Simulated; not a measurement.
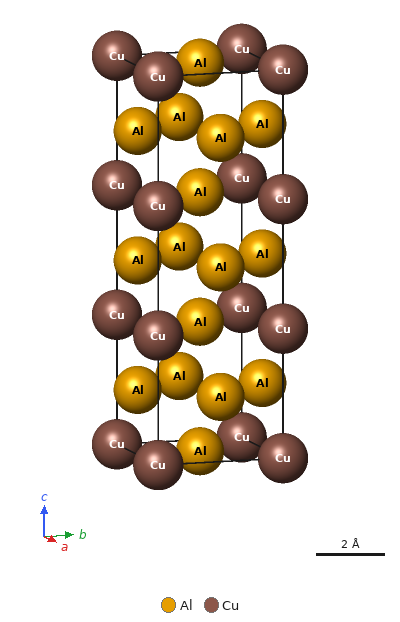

Fig. 1: The structure as given in the input (spheres-only view of the cell of the calculation, seen slightly off an axis). An atom can appear more than once, as a periodic image.

Single-point calculation of Al3Cu

The run: single-point calculation of Al3Cu (12 atoms in the cell). Method and program: DFT, PBEsol, plane waves, PAW, no spin polarisation.

The structure derives from a Materials Project entry.

**Input**
```yaml
crystal:
  lattice:
    - [0.0, -3.892353776, 0.0]
    - [0.0, 0.0, -3.892353776]
    - [11.677061328, 0.0, 0.0]
  atoms:
    - { symbol: Al, position: [0.5, 0.5, 0.3333333333] }
    - { symbol: Al, position: [0.5, 0.5, 0.6666666667] }
    - { symbol: Al, position: [0.5, 0.5, 0.0] }
    - { symbol: Al, position: [1.0, 0.5, 0.1666666667] }
    - { symbol: Al, position: [1.0, 0.5, 0.5] }
    - { symbol: Al, position: [1.0, 0.5, 0.8333333333] }
    - { symbol: Al, position: [0.5, 1.0, 0.1666666667] }
    - { symbol: Al, position: [0.5, 1.0, 0.5] }
    - { symbol: Al, position: [0.5, 1.0, 0.8333333333] }
    - { symbol: Cu, position: [0.0, 0.0, 0.0] }
    - { symbol: Cu, position: [0.0, 0.0, 0.3333333333] }
    - { symbol: Cu, position: [0.0, 0.0, 0.6666666667] }
basis:
  ecutwfc: 420
  precision: f64
kpoints:
  mp_grid: { grid: [12, 12, 4] }
hamiltonian:
  xc: pbesol
scf:
  occupations: { method: gaussian, width: 0.15 }
  initial_density: { chi_scale: 0.3 }
  eigensolver: { kind: davidson }
output:
  forces: true
  eigenvalues: true
  stress: true
```

Launch command:
```bash
dft run input.yaml --threads 2 --pin off --max-ram 5120MiB --backend cpu --events-out ev --progress --plain --runs-dir out
```

**What the program printed**
```
Engine: dft, aarch64-unknown-linux-gnu
Pseudopotentials: kind: paw
Pseudopotential: Al, paw, valence charge 3, recommended cutoff 420 eV (normal), Al.paw
Pseudopotential: Cu, paw, valence charge 19, recommended cutoff 420 eV (normal), Cu.paw
Functional definition: PBEsol
  exchange = pbesol_x
  correlation = pbesol_c
Crystal: 12 atoms, lattice volume = 176.912 Å³
Basis set: ecut = 420 eV, 3511 PW (Γ), exchange–correlation on 54×54×160 points (8 copies of the dense FFT grid, shifted against one another)
Bands: 54, of which v1, the nominal top of the filled ones, is band 42 counted from 1 (41 counted from 0)
Symmetry: 48 space group operations
Space group: Pm-3m (ITA 221), of the structure as read, at distance tolerance 5.6e-5 Å
k-points: 84 of 576
Non-local potential: Al, projectors of the file, l = 0: 2, l = 1: 2, l = 2: 1
Non-local potential: Cu, projectors of the file, l = 0: 3, l = 1: 2, l = 2: 3, l = 3: 1
PAW form: soft (Blöchl's): semilocal exchange-correlation on the pseudo side does not see the compensation charge
PAW frozen core: Al, regenerated for the run's functional, and the local potential with it (the file was generated under x = pbe(κ = 0.804, μ = 0.2195149727645171), c = pbe(β = 0.06672455060314922))
PAW frozen core: Cu, regenerated for the run's functional, and the local potential with it (the file was generated under x = pbe(κ = 0.804, μ = 0.2195149727645171), c = pbe(β = 0.06672455060314922))
PAW one-centre angular grid: Al, 110 points (default); XC on 64 Gauss nodes
PAW one-centre angular grid: Cu, 590 points (default); XC on 64 Gauss nodes
Initial density: superposition of atomic densities (chi_scale 0.3, normalization cell, long waves kept (reshape's long-wave potential 0.00 eV rms))
Initial wavefunctions: pseudopotential atomic-orbital guess
Functional: x = pbesol(κ = 0.804, μ = 0.12345679012345678), c = pbesol(β = 0.046)
SCF iter   1: F=—  HF=-24520.886881 eV  |F-HF|=—  |Δ(HF+E_count)|=         —  Δρ=6.23e-1  dr2=5.87e2  ethr=1.00e-1  ⟨swp⟩=5.5  Hψ=15748  notcnv=0
preconditioner: auto → Kerker (q_TF=auto, 2.410 Å⁻¹)  [metal: Δε(μ)=0.061 eV  Ē_g=5.811 eV  σ=0.150 eV  W_gap=0.22  n_scr=48 (ndim 8)  ℏωp=21.6 eV  f_vac=0.000  D(μ)=5.08/eV (n_scr^D=28)]
SCF iter   2: F=—  HF=-24493.433369 eV  |F-HF|=—  |Δ(HF+E_count)|=    2.75e1  Δρ=2.47e-1  dr2=1.05e2  ethr=1.00e-1  ⟨swp⟩=2.9  Hψ=9309  notcnv=0
SCF iter   3: F=—  HF=-24487.626288 eV  |F-HF|=—  |Δ(HF+E_count)|=    5.81e0  Δρ=8.66e-2  dr2=1.51e1  ethr=1.00e-1  ⟨swp⟩=2.4  Hψ=9110  notcnv=0
iter 4 solved again at ethr=1.49e-3 eV; its pass at ethr=1.80e-2 eV (dr2=1.25e0 eV) is discarded
SCF iter   4: F=—  HF=-24487.896473 eV  |F-HF|=—  |Δ(HF+E_count)|=   2.70e-1  Δρ=1.76e-2  dr2=1.11e0  ethr=1.49e-3  ⟨swp⟩=4.9  Hψ=21033  notcnv=0  defer=15
eigensolver tolerance schedule: the retry pair's looser diagonalisation over-reported the residual by 0.12 of it (diagonalisation noise at 0.13 of the residual, at the tolerance the schedule requests for it); recorded, not acted on — ethr = c·dr2/N_el stays at c = 1.0e-1
SCF iter   5: F=—  HF=-24487.692764 eV  |F-HF|=—  |Δ(HF+E_count)|=   2.04e-1  Δρ=1.22e-2  dr2=2.22e-1  ethr=1.33e-3  ⟨swp⟩=3.7  Hψ=9630  notcnv=0  defer=8
SCF iter   6: F=—  HF=-24487.667865 eV  |F-HF|=—  |Δ(HF+E_count)|=   2.49e-2  Δρ=6.78e-3  dr2=7.58e-2  ethr=2.65e-4  ⟨swp⟩=3.9  Hψ=9400  notcnv=0  defer=13
SCF iter   7: F=—  HF=-24487.662648 eV  |F-HF|=—  |Δ(HF+E_count)|=   5.22e-3  Δρ=5.08e-4  dr2=2.52e-4  ethr=9.03e-5  ⟨swp⟩=3.9  Hψ=9793  notcnv=0  defer=9
SCF iter   8: F=—  HF=-24487.663194 eV  |F-HF|=—  |Δ(HF+E_count)|=   5.46e-4  Δρ=4.82e-4  dr2=5.17e-4  ethr=3.00e-7  ⟨swp⟩=5.1  Hψ=16586  notcnv=0  defer=5
SCF iter   9: F=—  HF=-24487.663106 eV  |F-HF|=—  |Δ(HF+E_count)|=   8.82e-5  Δρ=2.31e-4  dr2=8.19e-5  ethr=3.00e-7  ⟨swp⟩=3.2  Hψ=8657  notcnv=0  defer=4
SCF iter  10: F=—  HF=-24487.663054 eV  |F-HF|=—  |Δ(HF+E_count)|=   5.17e-5  Δρ=6.92e-5  dr2=8.23e-6  ethr=9.75e-8  ⟨swp⟩=2.9  Hψ=8313  notcnv=0  defer=3
SCF iter  11: F=—  HF=-24487.663055 eV  |F-HF|=—  |Δ(HF+E_count)|=   5.80e-7  Δρ=1.39e-5  dr2=4.02e-7  ethr=9.80e-9  ⟨swp⟩=4.1  Hψ=11652  notcnv=0  defer=2
SCF iter  12: F=—  HF=-24487.663055 eV  |F-HF|=—  |Δ(HF+E_count)|=   5.84e-8  Δρ=7.23e-6  dr2=1.01e-7  ethr=4.79e-10  ⟨swp⟩=3.7  Hψ=8923  notcnv=0  defer=2
SCF iter  13: F=-24487.663055 eV  HF=-24487.663055 eV  |F-HF|=1.56e-9  |Δ(HF+E_count)|=   1.73e-8  Δρ=4.12e-7  dr2=2.50e-10  ethr=1.21e-10  ⟨swp⟩=3.3  Hψ=9427  notcnv=0  defer=1
the search or the solves at the SCF's close seem to have found levels that the self-consistency loop had missed (the run counts 4). By its estimate they hold under 1e-12 electrons; where the run keeps them, the occupations were computed again with them
SCF 1 converged in 13 iterations: F = -24487.663055 eV  dr2 = 2.50e-10
  Residual-converged pass: ⟨swp⟩=3.0  Hψ=9992  notcnv=0  max |occ|·‖R‖ = 6.6e-6 eV (tolerance 6.7e-6 eV)  dr2=1.19e-10  dr2_onsite=2.82e-9  max |Δocc| = 1.1e-8
  greatest PAW one-centre occupation: 1.000 electrons in one spin orbital (limit 2), on the Cu atom at site 11 (counted from 0), in its partial waves of l = 0
```

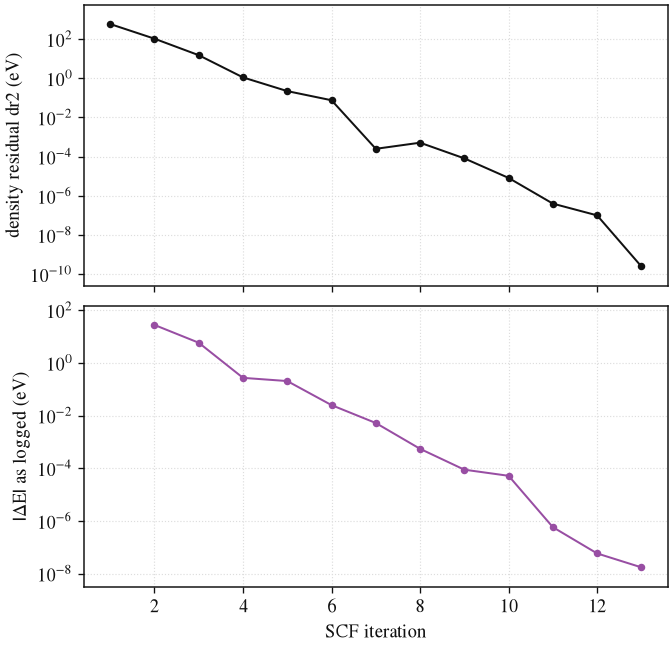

Fig. 2: Convergence of the self-consistent field: density residual dr2 and size of the energy change against the SCF iteration. The residual comes down, with one marked jump up, by a factor of about 2, at step 8.

```
SCF converged after 13 iterations
Free energy (F): -24487.663055 eV
Harris-Foulkes:  -24487.663055 eV  (|F-HF|=1.56e-9)
Internal energy: -24487.623585 eV  (E = F + TS)
E sigma→0 (E₀):  -24487.643320 eV
Entropy (-TS):   -0.039470 eV (-3.289 meV/atom)
Fermi energy:    10.210097 eV
--- Per-component energies (eV) ---
  E_band       = -1341.550158
  E_kinetic    = 1111.862124
  E_local      = -18033.261629  (includes V_loc(G=0)·N_el)
  E_nonlocal   = 1263.269828
  E_hartree    = 8151.937468
  E_xc         = -624.759412
  E_vxc        = -612.565146  (∫ρ·V_xc dr)
  E_paw        = -8968.420256  (= ΣΔE_a)
  E_vpaw       = -1374.733041  (= ΣTr[D̂ρ^β])
  E_aug_tail   = 0.000787  (compensation charges beyond the density's cutoff)
  E_ewald      = -7389.043352
  E_core_change = 0.790858  (= ΣΔE_core)
  E_smearing   = -0.039470  (= −TS)
  E_closure    = -0.000000  (closes the sum)
  Σ components = -24487.663055   (vs F -24487.663055, Δ=0.00e0)
--- Forces (eV/Å), atoms counted from 1 ---
  atom   1  Al     0.00000000     0.00000000     0.00000000
  atom   2  Al    -0.00000000    -0.00000000    -0.00000000
  atom   3  Al     0.00000000     0.00000000     0.00000000
  atom   4  Al    -0.00000000    -0.00000000     0.00000000
  atom   5  Al     0.00000000     0.00000000     0.00000000
  atom   6  Al     0.00000000     0.00000000     0.00000000
  atom   7  Al    -0.00000000     0.00000000    -0.00000000
  atom   8  Al     0.00000000     0.00000000     0.00000000
  atom   9  Al     0.00000000     0.00000000     0.00000000
  atom  10  Cu     0.00000000     0.00000000     0.00000000
  atom  11  Cu     0.00000000     0.00000000     0.00000000
  atom  12  Cu    -0.00000000     0.00000000     0.00000000
  max |Σ_I F_I| component: 4.73e-25 eV/Å
--- Stress (GPa, compression-positive) ---
       -0.012113       0.000000       0.000000
       -0.000000      -0.012102      -0.000000
       -0.000000       0.000000      -0.012102
  P = ⅓ Tr σ = -0.0121 GPa (-0.121 kbar)
--- Band table (eV; the first three rows and the last of 84) ---
  k-point 0: bands = ["-102.8525", "-102.8525", "-102.8525", "-60.3696", "-60.3696", "-60.3695", "-60.3695", "-60.3695", "-60.3695", "-60.3695", "-60.3695", "-60.3695", "-1.0814", "-0.0030", "-0.0030", "3.1678", "3.1678", "5.8675", "5.8675", "6.0448", "6.0448", "6.2743", "6.2743", "6.2743", "6.2743", "6.6128", "6.6128", "6.6128", "6.6389", "6.6389", "6.7506", "6.7506", "7.7720", "7.7720", "7.7720", "9.1185", "9.1185", "9.1185", "9.1185", "9.5865", "10.5580", "10.5580", "10.7327", "10.7327", "11.4009", "11.4009", "12.2866", "12.2866", "12.2866", "12.2866", "13.8287", "13.8287", "14.4091", "14.4091"]
  k-point 1: bands = ["-102.8525", "-102.8525", "-102.8525", "-60.3696", "-60.3696", "-60.3695", "-60.3695", "-60.3695", "-60.3695", "-60.3695", "-60.3695", "-60.3695", "-1.0132", "-0.4713", "0.5835", "2.2355", "4.1791", "5.7328", "5.8830", "5.9847", "6.0895", "6.2212", "6.2212", "6.3588", "6.3588", "6.5666", "6.5666", "6.6152", "6.6302", "6.6453", "6.7130", "6.8018", "7.2820", "7.8802", "7.8802", "8.5890", "8.5890", "9.7510", "9.7510", "9.8763", "10.3228", "10.7714", "10.7898", "11.0967", "11.2362", "11.3359", "11.3359", "11.8079", "13.0680", "13.3465", "13.3465", "13.7775", "14.1791", "14.6852"]
  k-point 2: bands = ["-102.8525", "-102.8525", "-102.8525", "-60.3696", "-60.3695", "-60.3695", "-60.3695", "-60.3695", "-60.3695", "-60.3695", "-60.3695", "-60.3695", "-0.8093", "-0.8093", "1.1058", "1.5955", "5.1432", "5.1432", "5.9256", "5.9256", "6.1060", "6.2031", "6.2031", "6.4648", "6.4648", "6.4648", "6.4648", "6.6215", "6.6215", "6.6477", "6.8044", "6.8044", "6.8231", "8.1690", "8.1690", "8.1690", "8.1690", "10.1179", "10.1179", "10.4358", "10.4358", "10.5450", "10.5450", "10.8902", "10.8902", "10.8988", "12.1907", "12.5592", "12.5592", "12.5637", "13.5247", "14.5116", "14.5116", "14.5116"]
  k-point 83: bands = ["-102.8524", "-102.8524", "-102.8524", "-60.3696", "-60.3696", "-60.3696", "-60.3696", "-60.3696", "-60.3696", "-60.3696", "-60.3695", "-60.3695", "3.1720", "3.1720", "3.9488", "3.9488", "3.9488", "3.9488", "4.4719", "4.4719", "4.8617", "4.8617", "4.8617", "5.1950", "6.1736", "6.1736", "6.1736", "6.3505", "6.3505", "6.3505", "6.3505", "6.8256", "6.8256", "6.8310", "6.8310", "6.9007", "6.9007", "7.0048", "7.0048", "7.6877", "8.3370", "8.3370", "8.3370", "10.0383", "10.0383", "11.0080", "11.0080", "11.0080", "11.0080", "11.4175", "11.4175", "16.2589", "16.2589", "16.6188"]
```

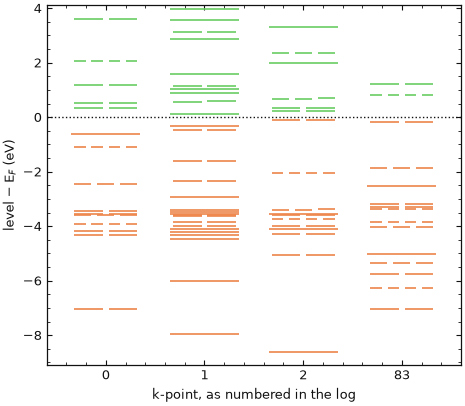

Fig. 3: Kohn–Sham levels near the Fermi level (dotted) at the few k-points that the log prints; levels within 0.02 eV of each other stand side by side. The system is metallic on the full mesh.

**Results in brief**

| quantity | value |
| --- | --- |
| outcome | converged |
| space group (tolerance 0.01 Å) | Pm-3m (221) |
| electrons treated | 84 |
| free energy | −24487.6631 eV |
| Fermi energy | 10.210 eV |
| gap on the k-point mesh | none (metallic) |
| pressure | −0.01 GPa |
| largest force (length of the vector) | under 0.001 eV/Å |
| hardware | 2 threads of Arm Neoverse V2, 24 GiB of memory available, shared host |
| wall time | 51 s (CPU time 1.7 min) |
| peak memory | 0.7 GiB |

**Remarks**

Settings chosen away from the usual ones: scf.initial_density.chi_scale set to 0.3; scf.eigensolver.kind set to davidson; basis.precision set to f64.
